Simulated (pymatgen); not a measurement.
# CaB₂H₈: powder lines when the lattice is scaled

CaB₂H₈ in the orthorhombic space group Fdd2, a = 7.681 Å, b = 13.108 Å and c = 8.707 Å (computed by DFT). Kinematic patterns for Cu Kα radiation (1.5418 Å), computed for this cell and for copies with all axes scaled by −1.0 % and +0.5 %.

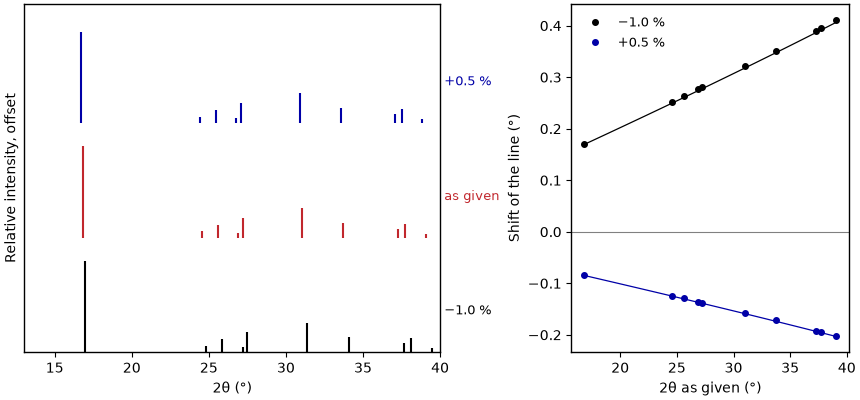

When every axis shrinks by 1.0 %, (111) at 16.81° moves by 0.17° and (133) at 39.06° by 0.41°. Differentiating Bragg's law gives Δ(2θ) = −2 tan θ · Δd/d (the curves on the right), so the same strain shifts lines at high angles most. That's why lattice constants are best taken from them. The structure is taken as given: this run doesn't tell whether it is the form that the compound takes at room conditions.

Measured cost of the runs behind these results (pymatgen, X-ray powder pattern, CaB2H8): 3 runs, 1.2 s each, on 1 thread of Arm Neoverse V2, shared host.
